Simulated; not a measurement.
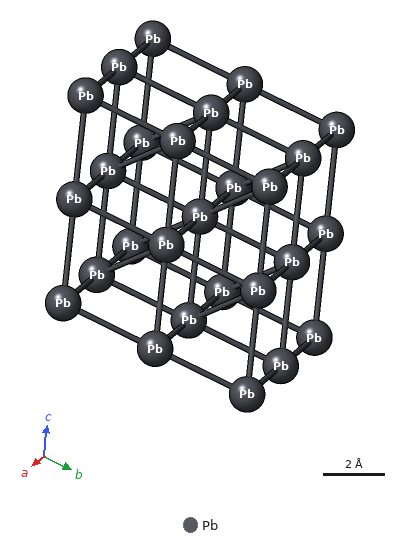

**Figure 1.** The structure (ball-and-stick view of the cell of the calculation, seen slightly off an axis).

# Run report: Pb, single-point calculation

Pb (Im-3m, 8 atoms in the cell), computed with DFT r2SCAN, scalar-relativistic, plane waves, PAW, no spin polarisation.

The structure derives from a Materials Project entry. It belongs to a series of runs on one base structure; here: the host in the larger cell, on the changed cell's mesh.

The input
```yaml
crystal:
  lattice:
    - [-3.9593191334, 3.9593191334, 3.9593191334]
    - [3.9593191334, -3.9593191334, 3.9593191334]
    - [3.9593191334, 3.9593191334, -3.9593191334]
  atoms:
    - { symbol: Pb, position: [0.0, 0.0, 0.0] }
    - { symbol: Pb, position: [0.0, 0.0, 0.5] }
    - { symbol: Pb, position: [0.0, 0.5, 0.0] }
    - { symbol: Pb, position: [0.0, 0.5, 0.5] }
    - { symbol: Pb, position: [0.5, 0.0, 0.0] }
    - { symbol: Pb, position: [0.5, 0.0, 0.5] }
    - { symbol: Pb, position: [0.5, 0.5, 0.0] }
    - { symbol: Pb, position: [0.5, 0.5, 0.5] }
basis:
  ecutwfc: 500
kpoints:
  mp_grid: { grid: [6, 6, 6] }
hamiltonian:
  xc: r2scan
scf:
  occupations: { method: gaussian, width: 0.1 }
output:
  forces: true
  stress: true
  eigenvalues: true
```

Launched with:
```bash
dft run input.yaml --threads 2 --pin off --max-ram 5120MiB --backend cpu --events-out ev --progress --plain --runs-dir out
```

The program's output
```
Engine: dft, aarch64-unknown-linux-gnu
Pseudopotentials: kind: paw
Pseudopotential: Pb, paw, valence charge 14, recommended cutoff 500 eV (meta_gga), Pb.paw
Functional definition: r2SCAN
  parameter k0 = 0.174
  parameter k1 = 0.065
  parameter a1 = 4.9479
  exchange = r2scan_x(k0 = k0, k1 = k1, a1 = a1)
  correlation = r2scan_c
Crystal: 8 atoms, lattice volume = 248.268 Å³
Basis set: ecut = 500 eV, 6363 PW (Γ), exchange–correlation on 216×216×216 points (64 copies of the dense FFT grid, shifted against one another)
Bands: 68, of which v1, the nominal top of the filled ones, is band 56 counted from 1 (55 counted from 0)
Symmetry: 384 space group operations
Space group: Im-3m (ITA 229), of the structure as read, at distance tolerance 6.3e-5 Å
k-points: 16 of 216
Non-local potential: Pb, projectors of the file, l = 0: 2, l = 1: 2, l = 2: 2, l = 3: 2
PAW form: soft (Blöchl's): semilocal exchange-correlation on the pseudo side does not see the compensation charge
PAW frozen core: Pb, regenerated for the run's functional (the file was generated under x = pbe(κ = 0.804, μ = 0.2195149727645171), c = pbe(β = 0.06672455060314922))
PAW one-centre angular grid: Pb, 590 points (default); XC on 160 Gauss nodes
Initial density: superposition of atomic densities (neutral atoms: chi_scale 0, normalization atom), corrected by the library's trained network
Initial wavefunctions: pseudopotential atomic-orbital guess
Functional: x = r2scan, c = r2scan; τ floored in thin density (d = 2e-4 eV/Å³)
SCF iter   1: F=—  HF=-95366.489649 eV  |F-HF|=—  |Δ(HF+E_count)|=         —  Δρ=6.75e-3  dr2=7.57e-2  dr2_τ=5.31e-3  ethr=1.77e-3  ⟨swp⟩=6.6  Hψ=4563  notcnv=0  defer=7
preconditioner: auto → Kerker (q_TF=auto, 2.389 Å⁻¹)  [metal: Δε(μ)=0.056 eV  Ē_g=16.778 eV  σ=0.100 eV  W_gap=0.30  n_scr=54 (ndim 8)  ℏωp=24.9 eV  f_vac=0.000  D(μ)=5.85/eV (n_scr^D=42)]
SCF iter   2: F=—  HF=-95366.502839 eV  |F-HF|=—  |Δ(HF+E_count)|=   1.32e-2  Δρ=3.18e-3  dr2=1.78e-2  dr2_τ=4.25e-4  ethr=6.76e-5  ⟨swp⟩=2.7  Hψ=2200  notcnv=0  defer=28
SCF iter   3: F=—  HF=-95366.502140 eV  |F-HF|=—  |Δ(HF+E_count)|=   6.99e-4  Δρ=5.33e-4  dr2=8.97e-4  dr2_τ=1.20e-5  ethr=1.59e-5  ⟨swp⟩=2.0  Hψ=1908  notcnv=0  defer=28
preconditioner: auto → Resta (q_TF=auto, 2.389 Å⁻¹)  ε∞=3.2  [insulator: Δε(μ)=0.097 eV  Ē_g=16.679 eV  σ=0.100 eV  W_gap=0.51  n_scr=54 (ndim 8)  ℏωp=24.9 eV  f_vac=0.000  D(μ)=5.62/eV (n_scr^D=42)  ε∞_Penn≈3.2]
SCF iter   4: F=—  HF=-95366.503374 eV  |F-HF|=—  |Δ(HF+E_count)|=   1.23e-3  Δρ=2.36e-4  dr2=1.11e-4  dr2_τ=7.54e-7  ethr=8.01e-7  ⟨swp⟩=2.0  Hψ=1909  notcnv=0  defer=17
automatic band count: iteration 4 solves 67 bands in place of 68: the levels show a gap, and the empty bands left out lie too high to hold charge; the band table lists the bands solved (type scf.n_extra_bands for more)
SCF iter   5: F=—  HF=-95366.503584 eV  |F-HF|=—  |Δ(HF+E_count)|=   2.10e-4  Δρ=7.45e-5  dr2=7.65e-6  dr2_τ=4.07e-7  ethr=9.95e-8  ⟨swp⟩=2.2  Hψ=1917  notcnv=0  defer=17
SCF iter   6: F=—  HF=-95366.503490 eV  |F-HF|=—  |Δ(HF+E_count)|=   9.38e-5  Δρ=8.25e-6  dr2=1.32e-7  dr2_τ=1.88e-9  ethr=6.83e-9  ⟨swp⟩=2.2  Hψ=1900  notcnv=0  defer=17
SCF iter   7: F=-95366.503491 eV  HF=-95366.503491 eV  |F-HF|=7.83e-9  |Δ(HF+E_count)|=   4.52e-7  Δρ=1.37e-6  dr2=4.11e-9  dr2_τ=8.60e-11  ethr=8.93e-11  ⟨swp⟩=10.9  Hψ=5370  notcnv=0
SCF 1 converged in 7 iterations: F = -95366.503491 eV  dr2 = 4.11e-9
  greatest PAW one-centre occupation: 0.977 electrons in one spin orbital (limit 2), on the Pb atom at site 7 (counted from 0), in its partial waves of l = 2
SCF converged after 7 iterations
Free energy (F): -95366.503491 eV
Harris-Foulkes:  -95366.503491 eV  (|F-HF|=7.83e-9)
Internal energy: -95366.475435 eV  (E = F + TS)
E sigma→0 (E₀):  -95366.489463 eV
Entropy (-TS):   -0.028055 eV (-3.507 meV/atom)
Fermi energy:    10.539213 eV
--- Per-component energies (eV) ---
  E_band       = -400.246402
  E_kinetic    = 2306.902202
  E_local      = -8258.824871  (includes V_loc(G=0)·N_el)
  E_nonlocal   = 2802.838036
  E_hartree    = 3286.401644
  E_xc         = -1662.675760
  E_vxc        = -1158.097360  (∫ρ·V_xc dr)
  E_paw        = -83472.188440  (= ΣΔE_a)
  E_vpaw       = -2751.718534  (= ΣTr[D̂ρ^β])
  E_aug_tail   = 0.000149  (compensation charges beyond the density's cutoff)
  E_vtau       = 85.846842  (kinetic-family band-sum trace: ∫τ·v_τ [+ j·A + Jᵃ·Aᵃ] dr)
  E_ewald      = -10376.652414
  E_core_change = 7.724019  (= ΣΔE_core)
  E_smearing   = -0.028055  (= −TS)
  E_closure    = -0.000000  (closes the sum)
  Σ components = -95366.503491   (vs F -95366.503491, Δ=0.00e0)
--- Forces (eV/Å), atoms counted from 1 ---
  atom   1  Pb     0.00000000    -0.00000000    -0.00000000
  atom   2  Pb     0.00000000    -0.00000000    -0.00000000
  atom   3  Pb     0.00000000    -0.00000000    -0.00000000
  atom   4  Pb     0.00000000    -0.00000000     0.00000000
  atom   5  Pb     0.00000000    -0.00000000    -0.00000000
  atom   6  Pb     0.00000000     0.00000000    -0.00000000
  atom   7  Pb     0.00000000     0.00000000     0.00000000
  atom   8  Pb     0.00000000    -0.00000000     0.00000000
  max |Σ_I F_I| component: 1.41e-28 eV/Å
--- Stress (GPa, compression-positive) ---
       -0.014756       0.000000      -0.000000
        0.000000      -0.014756      -0.000000
       -0.000000      -0.000000      -0.014756
  P = ⅓ Tr σ = -0.0148 GPa (-0.148 kbar)
--- Band table (eV; the first three rows and the last of 16) ---
  k-point 0: bands = ["-7.3369", "-7.3369", "-7.3369", "-7.3369", "-7.3369", "-7.3369", "-7.3028", "-7.3028", "-7.2534", "-7.2534", "-7.2534", "-7.2494", "-7.2494", "-7.2494", "-7.2494", "-7.2494", "-7.2494", "-7.0291", "-7.0291", "-7.0291", "-7.0291", "-7.0291", "-7.0291", "-7.0226", "-7.0226", "-7.0226", "-7.0226", "-7.0226", "-7.0226", "-7.0132", "-7.0132", "-6.9007", "-6.9007", "-6.9007", "-6.8641", "-6.8641", "-6.8641", "-6.8641", "-6.8641", "-6.8641", "-1.5676", "2.3623", "2.3623", "2.3623", "2.3623", "2.3623", "2.3623", "5.1746", "6.4489", "6.4489", "6.4489", "6.4489", "6.4489", "6.4489", "10.1224", "10.1224", "10.1224", "14.0198", "14.0198", "14.0198", "14.0198", "14.0198", "14.0198", "15.5502", "15.5502", "15.9414", "15.9414"]
  k-point 1: bands = ["-7.3313", "-7.3245", "-7.3245", "-7.3245", "-7.3245", "-7.3092", "-7.2904", "-7.2851", "-7.2590", "-7.2462", "-7.2425", "-7.2371", "-7.2371", "-7.2371", "-7.2371", "-7.2368", "-7.2284", "-7.0426", "-7.0359", "-7.0338", "-7.0322", "-7.0322", "-7.0322", "-7.0322", "-7.0268", "-7.0268", "-7.0268", "-7.0268", "-7.0221", "-7.0195", "-7.0139", "-6.9316", "-6.9174", "-6.8983", "-6.8914", "-6.8823", "-6.8823", "-6.8823", "-6.8823", "-6.8666", "-1.4226", "1.7632", "2.2602", "2.2602", "2.2602", "2.2602", "2.4764", "4.8239", "6.6127", "6.8207", "6.8207", "6.8207", "6.8207", "7.3437", "9.6838", "10.3026", "10.6007", "13.3196", "13.3196", "13.3196", "13.3196", "13.5752", "14.2167", "15.2265", "15.4782", "15.4782", "15.4782"]
  k-point 2: bands = ["-7.3161", "-7.3007", "-7.3007", "-7.3007", "-7.3007", "-7.2744", "-7.2583", "-7.2361", "-7.2325", "-7.2304", "-7.2278", "-7.2153", "-7.2022", "-7.2022", "-7.2022", "-7.2022", "-7.1594", "-7.0962", "-7.0434", "-7.0429", "-7.0429", "-7.0429", "-7.0429", "-7.0421", "-7.0353", "-7.0353", "-7.0353", "-7.0353", "-7.0344", "-7.0205", "-7.0158", "-7.0146", "-6.9649", "-6.9617", "-6.9234", "-6.9234", "-6.9234", "-6.9234", "-6.8916", "-6.8733", "-0.9876", "0.6953", "2.0817", "2.0817", "2.0817", "2.0817", "2.8173", "4.0946", "7.0902", "7.7377", "7.7377", "7.7377", "7.7377", "8.7688", "9.2906", "10.8251", "11.6614", "11.7870", "11.7870", "11.7870", "11.7870", "12.6245", "14.0437", "14.3140", "14.7884", "15.1784", "15.1784"]
  k-point 15: bands = ["-7.1555", "-7.1555", "-7.1555", "-7.1555", "-7.1555", "-7.1555", "-7.1469", "-7.1469", "-7.1469", "-7.1469", "-7.1469", "-7.1469", "-7.1113", "-7.1113", "-7.1113", "-7.1113", "-7.1113", "-7.1113", "-7.1113", "-7.1113", "-7.1113", "-7.1113", "-7.1113", "-7.1113", "-7.0771", "-7.0771", "-7.0771", "-7.0771", "-7.0771", "-7.0771", "-7.0755", "-7.0755", "-7.0755", "-7.0755", "-7.0755", "-7.0755", "-7.0208", "-7.0208", "-7.0208", "-7.0208", "0.9791", "0.9791", "0.9791", "0.9791", "0.9791", "0.9791", "3.0713", "3.0713", "9.5385", "9.5385", "9.5385", "9.5385", "9.5385", "9.5385", "11.7573", "11.7573", "11.7573", "11.7573", "11.7573", "11.7573", "13.1626", "13.1626", "13.1626", "13.1626", "13.1626", "13.1626", "13.1627"]
```

Results in brief

| quantity | value |
| --- | --- |
| outcome | converged |
| space group (tolerance 0.01 Å) | Im-3m (229) |
| electrons treated | 112 |
| free energy | −95366.5035 eV |
| Fermi energy | 10.539 eV |
| gap on the k-point mesh | none (metallic) |
| pressure | −0.01 GPa |
| largest force (length of the vector) | under 0.001 eV/Å |
| hardware | 2 threads of Arm Neoverse V1, 24 GiB of memory available, shared host |
| wall time | 21 s (CPU time 42 s) |
| peak memory | 1.3 GiB |

Remarks

Spin–orbit coupling is left out, which matters for Pb.
